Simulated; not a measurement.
# Ca: a jump into a vacancy on the Ca sites

This session takes Ca and sets out to estimate the barrier for vacancy migration on the Ca sites.

Method: DFT PBE, scalar-relativistic, plane waves, PAW.

4 further runs of the same task are left out: 1 that didn't finish, 3 set aside as unsound or not needed.

### 1 The system as given

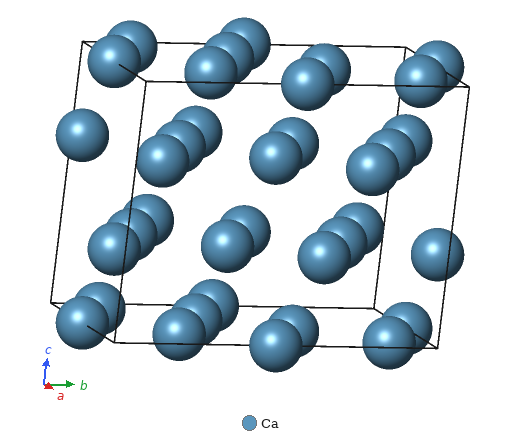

The starting structure, seen slightly off an axis (calcium blue). Atoms on the faces are drawn again on the opposite ones.

Structure file:

```cif
data_structure
_symmetry_space_group_name_H-M 'C2/m'
_symmetry_Int_Tables_number 12
_cell_length_a 10.7215
_cell_length_b 18.6310
_cell_length_c 10.7215
_cell_angle_alpha 90.000
_cell_angle_beta 109.206
_cell_angle_gamma 90.000
_cell_volume 2022.45
loop_
_atom_site_label
_atom_site_type_symbol
_atom_site_symmetry_multiplicity
_atom_site_Wyckoff_symbol
_atom_site_fract_x
_atom_site_fract_y
_atom_site_fract_z
_atom_site_occupancy
Ca1 Ca 4 i 0.12500 0.00000 0.37500 1
Ca2 Ca 4 i 0.25000 0.00000 0.75000 1
Ca3 Ca 8 j 0.75000 0.66667 0.25000 1
Ca4 Ca 8 j 0.87500 0.66667 0.62500 1
Ca5 Ca 4 g 0.00000 0.66667 0.00000 1
Ca6 Ca 8 j 0.87500 0.83333 0.12500 1
Ca7 Ca 4 h 0.00000 0.83333 0.50000 1
Ca8 Ca 4 i 0.37500 0.00000 0.12500 1
Ca9 Ca 2 d 0.50000 0.00000 0.50000 1
```

It goes back to an entry of the Materials Project, which need not be the stable form.

It is built from the cell relaxed beforehand with the same method (42.13 Å³/atom).

### 2 Setting up the jump

The supercell lacks one Ca atom, at fractional position (0.250, 0.750, 0.000), and holds 23 atoms. Atom 9 (Ca), 3.80 Å away, is to jump into the empty site. The cell is fixed.

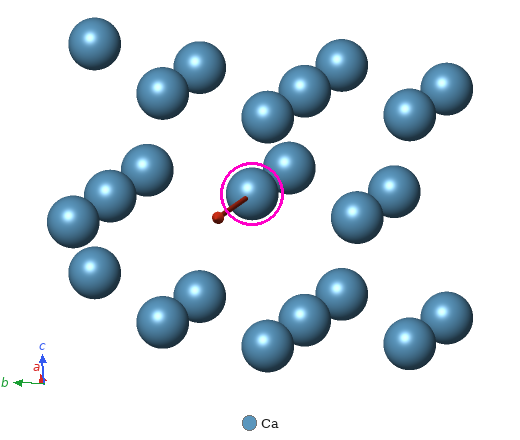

The start: atom 9 is ringed, and the arrow points to the vacancy. Each atom of the cell is drawn once, at one copy chosen for all pictures, so bonds across the cell's faces may be missing.

### 3 Relaxing around the vacancy

input.yaml reads:

```yaml
crystal:
  lattice:
    - [4.3913650569, 4.3913650569, 8.7397167128]
    - [-4.3913650569, -4.3913650569, 8.7397167128]
    - [8.7827301138, -4.3913650569, 4.3698583564]
  atoms:
    - { symbol: Ca, position: [0.375, 0.375, 1.0] }
    - { symbol: Ca, position: [0.5, 0.0, 1.0] }
    - { symbol: Ca, position: [0.3333333333, 0.5, 0.3333333333] }
    - { symbol: Ca, position: [0.4583333333, 0.125, 0.3333333333] }
    - { symbol: Ca, position: [0.5833333333, 0.75, 0.3333333333] }
    - { symbol: Ca, position: [0.2916666667, 0.625, 0.6666666667] }
    - { symbol: Ca, position: [0.4166666667, 0.25, 0.6666666667] }
    - { symbol: Ca, position: [0.5416666667, 0.875, 0.6666666667] }
    - { symbol: Ca, position: [0.625, 0.625, 0.0] }
    - { symbol: Ca, position: [0.75, 0.25, 0.0] }
    - { symbol: Ca, position: [0.875, 0.875, 0.0] }
    - { symbol: Ca, position: [0.7083333333, 0.375, 0.3333333333] }
    - { symbol: Ca, position: [0.8333333333, 0.0, 0.3333333333] }
    - { symbol: Ca, position: [0.6666666667, 0.5, 0.6666666667] }
    - { symbol: Ca, position: [0.7916666667, 0.125, 0.6666666667] }
    - { symbol: Ca, position: [0.9166666667, 0.75, 0.6666666667] }
    - { symbol: Ca, position: [1.0, 0.5, 0.0] }
    - { symbol: Ca, position: [0.125, 0.125, 0.0] }
    - { symbol: Ca, position: [0.9583333333, 0.625, 0.3333333333] }
    - { symbol: Ca, position: [0.0833333333, 0.25, 0.3333333333] }
    - { symbol: Ca, position: [0.2083333333, 0.875, 0.3333333333] }
    - { symbol: Ca, position: [0.0416666667, 0.375, 0.6666666667] }
    - { symbol: Ca, position: [0.1666666667, 0.0, 0.6666666667] }
basis:
  ecutwfc: 420
kpoints:
  mp_grid: { grid: [4, 4, 4] }
hamiltonian:
  xc: pbe
scf:
  occupations: { method: gaussian, width: 0.1 }
output:
  forces: true
  stress: true
  eigenvalues: true
  write_density: true
  write_potential: true
  elf: true
  volumetric_format: npy
relax:
  adjacent_minimum: "off"
  f_tol: 0.02
  max_steps: 50
```

The run is started by

```bash
$ dft run input.yaml --threads 4 --pin off --max-ram 9216MiB --backend cpu --events-out ev --progress --plain --runs-dir out
```

Standard output:

```text
Warning: output.stress: scf.convergence.dr2_threshold = 1e-7 eV (the SCF's general default) is looser than the 2.3e-9 eV advised for a printed stress (1e-10 eV for each atom of the cell: 23). What an SCF threshold leaves in a stress goes as its square root, and in the free energy as the threshold itself, and one threshold admits the most on a small cell: of the crystals measured, under no hybrid functional and no lock of the moments, on runs that ended without the residual-converged pass, on stresses that held no estimate of that error, the worst erred by over 100 MPa in a component at 1e-7 eV an atom and by under 5 at 1e-10. Every solve of this run answers to scf.convergence.dr2_threshold, and the tensor of one is reported: a single SCF on the reported geometry and on this run's grids (its basis.xc_grid and basis.ecutrho_ratio typed), with scf.convergence.dr2_threshold at 2.3e-9 eV or tighter, prints it and tightens no other solve. Else set scf.convergence.dr2_threshold to 2.3e-9 eV or tighter. The threshold is an SCF's pass mark: one that does not reach it within its budget of iterations ends unconverged, or closes short of it on a stop that the run arms, and scf.convergence.dr2_threshold's page says what that costs each kind of run
Warning: RAYON_NUM_THREADS=4 ignored (pool sized by the plan → 4); use --threads N
Engine: dft, aarch64-unknown-linux-gnu
Pseudopotentials: kind: paw
Pseudopotential: Ca, paw, valence charge 10, recommended cutoff 420 eV (normal), Ca.paw
Functional definition: PBE
  parameter kappa = 0.804
  parameter beta = 0.06672455060314922
  exchange = pbe_x(kappa = kappa, mu = beta*pi^2/3)
  correlation = pbe_c(beta = beta)
Crystal: 23 atoms, lattice volume = 1011.225 Å³
Basis set: ecut = 420 eV, 19733 PW (Γ), exchange–correlation on 144×144×144 points (8 copies of the dense FFT grid, shifted against one another)
Bands: 138, of which v1, the nominal top of the filled ones, is band 115 counted from 1 (114 counted from 0)
Symmetry: 4 space group operations
Space group: C2/m (ITA 12), of the structure as read, at distance tolerance 1.0e-4 Å
k-points: 24 of 64
Non-local potential: Ca, projectors of the file, l = 0: 3, l = 1: 2, l = 2: 2
PAW form: soft (Blöchl's): semilocal exchange-correlation on the pseudo side does not see the compensation charge
PAW one-centre angular grid: Ca, 110 points (default); XC on 64 Gauss nodes
Initial density: superposition of atomic densities (neutral atoms: chi_scale 0, normalization atom), corrected by the library's trained network
Initial wavefunctions: pseudopotential atomic-orbital guess
Functional: x = pbe(κ = 0.804, μ = 0.2195149727645171), c = pbe(β = 0.06672455060314922)
SCF iter   1: F=—  HF=-41786.442449 eV  |F-HF|=—  |Δ(HF+E_count)|=         —  Δρ=1.20e-3  dr2=1.02e-1  ethr=1.77e-3  ⟨swp⟩=16.2  Hψ=19200  notcnv=0
preconditioner: auto → Kerker (q_TF=auto, 2.132 Å⁻¹)  [metal: Δε(μ)=0.002 eV  Ē_g=1.924 eV  σ=0.100 eV  W_gap=0.01  n_scr=172 (ndim 8)  ℏωp=7.9 eV  f_vac=0.003  D(μ)=37.55/eV (n_scr^D=314)]
SCF iter   2: F=—  HF=-41786.456903 eV  |F-HF|=—  |Δ(HF+E_count)|=   1.45e-2  Δρ=7.18e-4  dr2=3.42e-2  ethr=4.45e-5  ⟨swp⟩=2.3  Hψ=4225  notcnv=0  defer=3
SCF iter   3: F=—  HF=-41786.454802 eV  |F-HF|=—  |Δ(HF+E_count)|=   2.10e-3  Δρ=2.35e-4  dr2=4.74e-3  ethr=1.49e-5  ⟨swp⟩=2.0  Hψ=3552  notcnv=0  defer=3
SCF iter   4: F=—  HF=-41786.454687 eV  |F-HF|=—  |Δ(HF+E_count)|=   1.15e-4  Δρ=1.11e-4  dr2=7.76e-4  ethr=2.06e-6  ⟨swp⟩=2.0  Hψ=3679  notcnv=0  defer=4
SCF iter   5: F=—  HF=-41786.454591 eV  |F-HF|=—  |Δ(HF+E_count)|=   9.52e-5  Δρ=5.26e-5  dr2=9.43e-5  ethr=3.37e-7  ⟨swp⟩=2.0  Hψ=3901  notcnv=0  defer=5
SCF iter   6: F=—  HF=-41786.454600 eV  |F-HF|=—  |Δ(HF+E_count)|=   8.81e-6  Δρ=2.26e-5  dr2=1.72e-5  ethr=4.10e-8  ⟨swp⟩=2.0  Hψ=3832  notcnv=0  defer=5
SCF iter   7: F=-41786.454604 eV  HF=-41786.454604 eV  |F-HF|=2.28e-7  |Δ(HF+E_count)|=   3.40e-6  Δρ=6.44e-6  dr2=8.32e-7  ethr=4.35e-9  ⟨swp⟩=23.8  Hψ=28782  notcnv=0
SCF 1 converged in 7 iterations: F = -41786.454604 eV  dr2 = 8.32e-7
  Residual-converged pass: ⟨swp⟩=1.0  Hψ=3409  notcnv=0  max |occ|·‖R‖ = 7.0e-9 eV (tolerance 1.0e-8 eV)  dr2=8.32e-7  dr2_onsite=4.06e-8  max |Δocc| = 1.3e-10
relax step   1: F+E_penalty+E_count = -41786.45460386 eV  Δ(F+E_penalty+E_count) = +0.000e0 eV  max|allowed force component| = 1.734e-1 eV/Å  Δτ_max = 0.0000 Å  (7 SCF iters, dr2 threshold 1.00e-5 eV, accepted)
[... 11 lines left out ...]
relax step   2: F+E_penalty+E_count = -41786.56491052 eV  Δ(F+E_penalty+E_count) = -1.103e-1 eV  max|allowed force component| = 9.546e-2 eV/Å  Δτ_max = 0.0813 Å  (6 SCF iters, dr2 threshold 1.88e-6 eV, accepted)
[... 9 lines left out ...]
relax step   3: F+E_penalty+E_count = -41786.68848592 eV  Δ(F+E_penalty+E_count) = -1.236e-1 eV  max|allowed force component| = 4.935e-2 eV/Å  Δτ_max = 0.1967 Å  (7 SCF iters, dr2 threshold 5.70e-7 eV, accepted)
[... 9 lines left out ...]
relax step   4: F+E_penalty+E_count = -41786.71191054 eV  Δ(F+E_penalty+E_count) = -2.342e-2 eV  max|allowed force component| = 1.331e-2 eV/Å  Δτ_max = 0.0889 Å  (7 SCF iters, dr2 threshold 6.51e-7 eV, accepted)
[... 5 lines left out ...]
relax step   5: F+E_penalty+E_count = -41786.71191057 eV  Δ(F+E_penalty+E_count) = -2.403e-8 eV  max|allowed force component| = 1.333e-2 eV/Å  Δτ_max = 0.0000 Å  (2 SCF iters, accepted)
[... 8 lines left out ...]
relax step   6: F+E_penalty+E_count = -41786.71384593 eV  Δ(F+E_penalty+E_count) = -1.935e-3 eV  max|allowed force component| = 1.460e-2 eV/Å  Δτ_max = 0.0600 Å  (6 SCF iters, accepted)
SCF converged after 6 iterations
Free energy (F): -41786.713846 eV
Harris-Foulkes:  -41786.713846 eV  (|F-HF|=1.88e-8)
Internal energy: -41786.535736 eV  (E = F + TS)
E sigma→0 (E₀):  -41786.624791 eV
Entropy (-TS):   -0.178110 eV (-7.744 meV/atom)
Fermi energy:    4.711615 eV
--- Per-component energies (eV) ---
  E_band       = -4110.307475
  E_kinetic    = 6331.375863
  E_local      = -20017.279732  (includes V_loc(G=0)·N_el)
  E_nonlocal   = 1463.691571
  E_hartree    = 6743.102812
  E_xc         = -3122.573251
  E_vxc        = -3891.819786  (∫ρ·V_xc dr)
  E_paw        = -19739.289925  (= ΣΔE_a)
  E_vpaw       = -1482.482492  (= ΣTr[D̂ρ^β])
  E_aug_tail   = -0.000140  (compensation charges beyond the density's cutoff)
  E_ewald      = -13445.562934
  E_smearing   = -0.178110  (= −TS)
  E_closure    = 0.000000  (closes the sum)
  Σ components = -41786.713846   (vs F -41786.713846, Δ=0.00e0)
--- Forces (eV/Å), atoms counted from 1 ---
  atom   1  Ca    -0.00732780    -0.00732780    -0.00668282
  atom   2  Ca    -0.00793147    -0.00793147     0.00681704
  atom   3  Ca     0.00715892     0.00254506    -0.01460213
  atom   4  Ca    -0.00280306    -0.00503269    -0.00382719
  atom   5  Ca    -0.00036383     0.00036383    -0.00000000
  atom   6  Ca     0.00880290     0.00717445    -0.00245076
  atom   7  Ca     0.00154394    -0.00154394     0.00000000
  atom   8  Ca    -0.00717445    -0.00880290     0.00245076
  atom   9  Ca     0.00904796     0.00904796    -0.00499043
  atom  10  Ca    -0.00000000    -0.00000000     0.00000000
  atom  11  Ca    -0.00904796    -0.00904796     0.00499043
  atom  12  Ca     0.00503269     0.00280306     0.00382719
  atom  13  Ca    -0.00254506    -0.00715892     0.01460213
  atom  14  Ca     0.00254506     0.00715892    -0.01460213
  atom  15  Ca    -0.00503269    -0.00280306    -0.00382719
  atom  16  Ca     0.00036383    -0.00036383     0.00000000
  atom  17  Ca     0.00793147     0.00793147    -0.00681704
  atom  18  Ca     0.00732780     0.00732780     0.00668282
  atom  19  Ca     0.00717445     0.00880290    -0.00245076
  atom  20  Ca    -0.00154394     0.00154394    -0.00000000
  atom  21  Ca    -0.00880290    -0.00717445     0.00245076
  atom  22  Ca     0.00280306     0.00503269     0.00382719
  atom  23  Ca    -0.00715892    -0.00254506     0.01460213
  max |Σ_I F_I| component: 8.67e-19 eV/Å
--- Stress (GPa, compression-positive) ---
       -0.330774       0.042550       0.059445
        0.042550      -0.330774       0.059445
        0.059445       0.059445      -0.286155
  P = ⅓ Tr σ = -0.3159 GPa (-3.159 kbar)
--- Band table (eV; the first three rows and the last of 24) ---
  k-point 0: bands = ["-37.5736", "-37.5734", "-37.5446", "-37.5441", "-37.5221", "-37.5219", "-37.5208", "-37.5207", "-37.4293", "-37.4292", "-37.3958", "-37.3947", "-37.3946", "-37.3946", "-37.3886", "-37.3882", "-37.3648", "-37.3597", "-37.3595", "-37.3587", "-37.3586", "-37.3476", "-37.3461", "-18.5721", "-18.5690", "-18.5607", "-18.5586", "-18.5553", "-18.5538", "-18.5437", "-18.5395", "-18.5286", "-18.5272", "-18.5268", "-18.5231", "-18.5212", "-18.5186", "-18.5170", "-18.5109", "-18.5108", "-18.5106", "-18.5083", "-18.5063", "-18.4973", "-18.4953", "-18.4942", "-18.4929", "-18.4319", "-18.4307", "-18.4265", "-18.4243", "-18.4188", "-18.4164", "-18.4137", "-18.4114", "-18.4080", "-18.4020", "-18.4010", "-18.3997", "-18.3976", "-18.3964", "-18.3863", "-18.3825", "-18.3788", "-18.3782", "-18.3772", "-18.3694", "-18.3686", "-18.3672", "-18.3621", "-18.3595", "-18.3594", "-18.3585", "-18.3547", "-18.3527", "-18.3525", "-18.3464", "-18.3394", "-18.3359", "-18.3355", "-18.3283", "-18.3276", "-18.3246", "-18.3238", "-18.3133", "-18.3132", "-18.3105", "-18.3100", "-18.3092", "-18.3028", "-18.3026", "-18.2970", "0.7034", "2.2449", "2.2968", "2.4849", "2.5286", "2.6434", "2.6444", "2.6667", "2.7895", "3.0785", "3.1224", "3.1282", "3.2882", "3.7048", "3.7297", "3.7816", "3.8979", "4.2525", "4.4131", "4.6899", "4.7238", "4.8159", "4.8195", "4.8775", "4.9030", "4.9849", "4.9968", "5.0191", "5.0287", "5.0634", "5.0793", "5.0909", "5.1044", "5.1741", "5.2506", "5.2613", "5.2870", "5.4473", "5.4990", "5.6000", "5.6547", "5.6693", "5.6908", "5.6972", "5.7364", "5.7654"]
[... 3 lines left out ...]
--- Relaxed structure (6 steps of the walk, 6 accepted, 0 SCFs on fresh bases) ---
  F+E_penalty+E_count = -41786.71384593 eV   max|allowed force component| = 1.460e-2 eV/Å
  atoms:
    - { symbol: Ca, position: [0.37505604112276725, 0.4101746662065311, 1.0000000000000002] }
    - { symbol: Ca, position: [0.5079443543042781, 0.022868860721209527, 1.0] }
    - { symbol: Ca, position: [0.33537792052999554, 0.5027603977800871, 0.3550027092533873] }
    - { symbol: Ca, position: [0.45441511978719784, 0.13235072900645553, 0.3394268267013888] }
    - { symbol: Ca, position: [0.5790894853460505, 0.7499999999999999, 0.34182102930789876] }
    - { symbol: Ca, position: [0.2867856498802759, 0.629617171179082, 0.6962057078952264] }
    - { symbol: Ca, position: [0.40872049002510985, 0.25, 0.6825590199497803] }
    - { symbol: Ca, position: [0.5170086422244979, 0.8703828288209181, 0.6962057078952264] }
    - { symbol: Ca, position: [0.6116730308816145, 0.6374195014391946, 0.0] }
    - { symbol: Ca, position: [0.75, 0.24999999999999994, 0.0] }
    - { symbol: Ca, position: [0.8883269691183856, 0.8625804985608055, -1.734723475976807e-18] }
    - { symbol: Ca, position: [0.7061580535114135, 0.3676492709935445, 0.33942682670138885] }
    - { symbol: Ca, position: [0.8096193702166175, -0.0027603977800871315, 0.35500270925338717] }
    - { symbol: Ca, position: [0.6903806297833827, 0.502760397780087, 0.6449972907466128] }
    - { symbol: Ca, position: [0.7938419464885867, 0.13235072900645556, 0.6605731732986113] }
    - { symbol: Ca, position: [0.9209105146539494, 0.75, 0.6581789706921014] }
    - { symbol: Ca, position: [0.9920556456957221, 0.4771311392787905, 2.7755575615628914e-17] }
    - { symbol: Ca, position: [0.12494395887723292, 0.08982533379346903, 6.938893903907228e-18] }
    - { symbol: Ca, position: [0.9829913577755021, 0.6296171711790819, 0.3037942921047737] }
    - { symbol: Ca, position: [0.09127950997489018, 0.25, 0.31744098005021965] }
    - { symbol: Ca, position: [0.21321435011972417, 0.8703828288209181, 0.3037942921047737] }
    - { symbol: Ca, position: [0.04558488021280216, 0.3676492709935445, 0.6605731732986113] }
    - { symbol: Ca, position: [0.1646220794700046, -0.0027603977800870483, 0.6449972907466127] }
```

Wall time 6.1 min (4 threads of Arm Neoverse V1, shared host); peak memory 4 GiB.

The steps of the relaxation:

```
step  E - E(step 1) (eV/cell)  largest force component (eV/Å)
   1                   0.0000                          0.1734
   2                  -0.1103                          0.0955
   3                  -0.2339                          0.0493
   4                  -0.2573                          0.0133
   5                  -0.2573                          0.0133
   6                  -0.2592                          0.0146
```

Step 1 is the start.

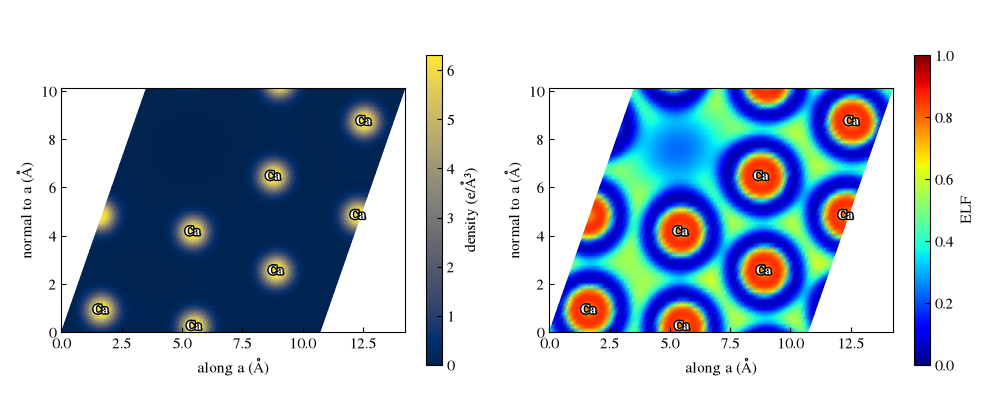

Density (left) and ELF (right) in a lattice plane of the grid's cell (edges 10.72 and 10.72 Å, at 0.000 of the third edge), which holds Ca. Only atoms in the plane are labelled. Both are smooth fields of the valence electrons: close to the nuclei they are not physical.

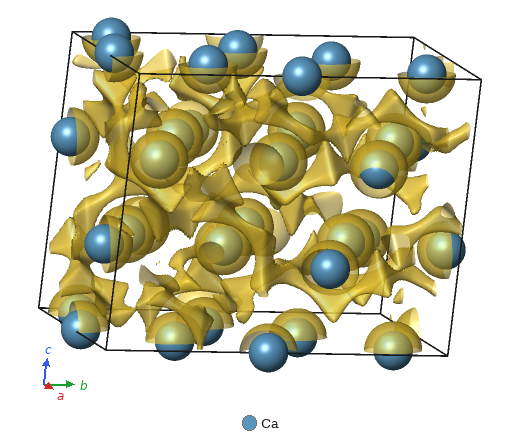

Surface of ELF = 0.60, drawn in one cell.

Outside the cores ELF peaks at 0.66 between the atoms, 2.4 Å from Ca.

### 4 The atom set half-way, relaxed in that symmetry

input.yaml, as its differences from that of step 3:

```diff
@@ -14,3 +14,3 @@
     - { symbol: Ca, position: [0.5416666667, 0.875, 0.6666666667] }
-    - { symbol: Ca, position: [0.625, 0.625, 0.0] }
+    - { symbol: Ca, position: [0.4375, 0.6875, 0.0] }
     - { symbol: Ca, position: [0.75, 0.25, 0.0] }
@@ -48,2 +48,3 @@
   f_tol: 0.02
-  max_steps: 50
+  max_steps: 60
+  escape_saddle: false
```

The run is started by

```bash
$ dft run input.yaml --threads 4 --pin off --max-ram 9216MiB --backend cpu --events-out ev --progress --plain --runs-dir out
```

Standard output (excerpt; [...] marks lines left out):

```text
Warning: output.stress: scf.convergence.dr2_threshold = 1e-7 eV (the SCF's general default) is looser than the 2.3e-9 eV advised for a printed stress (1e-10 eV for each atom of the cell: 23). What an SCF threshold leaves in a stress goes as its square root, and in the free energy as the [...]
Warning: RAYON_NUM_THREADS=4 ignored (pool sized by the plan → 4); use --threads N
[...]
Pseudopotentials: kind: paw
Pseudopotential: Ca, paw, valence charge 10, recommended cutoff 420 eV (normal), Ca.paw
Functional definition: PBE
[...]
Crystal: 23 atoms, lattice volume = 1011.225 Å³
[...]
    - { symbol: Ca, position: [0.8932467685961156, 0.7425341436955506, 0.6921780413777219] }
    - { symbol: Ca, position: [0.9688330087132193, 0.4977747652379104, 0.0] }
    - { symbol: Ca, position: [0.13651163207177247, 0.1040198126057551, 0.0] }
    - { symbol: Ca, position: [0.9817532314038844, 0.6324658563044494, 0.30782195862227824] }
    - { symbol: Ca, position: [0.08256254669410099, 0.25026239949003903, 0.33291817266187407] }
    - { symbol: Ca, position: [0.18936598723857967, 0.8781286430494846, 0.3457528843277194] }
    - { symbol: Ca, position: [0.05399335002179739, 0.3674832616257198, 0.6560713242921348] }
    - { symbol: Ca, position: [0.164935325686068, 0.007516738374280074, 0.6560713242921348] }
```

Wall time 4.2 min (4 threads of Arm Neoverse V1, shared host); peak memory 4 GiB.

Relaxation path:

| step | E - E(step 1) (eV/cell) | largest force component (eV/Å) |
| --- | --- | --- |
| 1 | 0.0000 | 0.2727 |
| 2 | -0.2585 | 0.1433 |
| 3 | -0.4190 | 0.0525 |
| 4 | -0.4247 | 0.0051 |

Step 1 is the start.

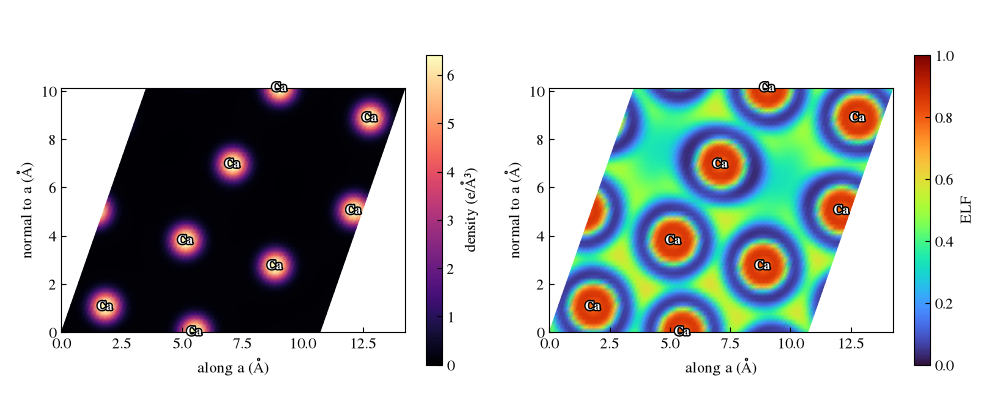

Density (left) and ELF (right) in a lattice plane of the grid's cell (edges 10.72 and 10.72 Å, at 0.000 of the third edge), which holds Ca. Only atoms in the plane are labelled. Both are smooth fields of the valence electrons: close to the nuclei they are not physical.

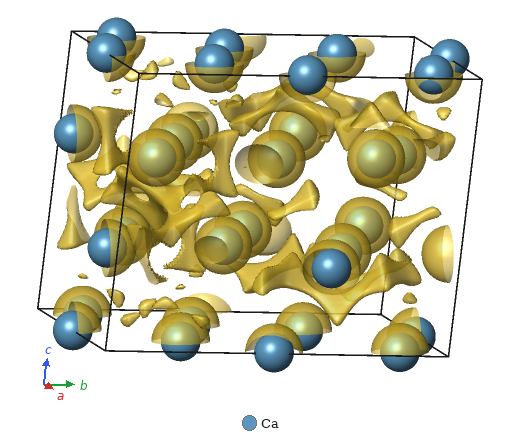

Surface of ELF = 0.61, drawn in one cell.

Maxima of ELF outside the ion cores: 0.67 between the atoms, 2.4 Å from Ca.

(Part 1 of 3 ends here.)
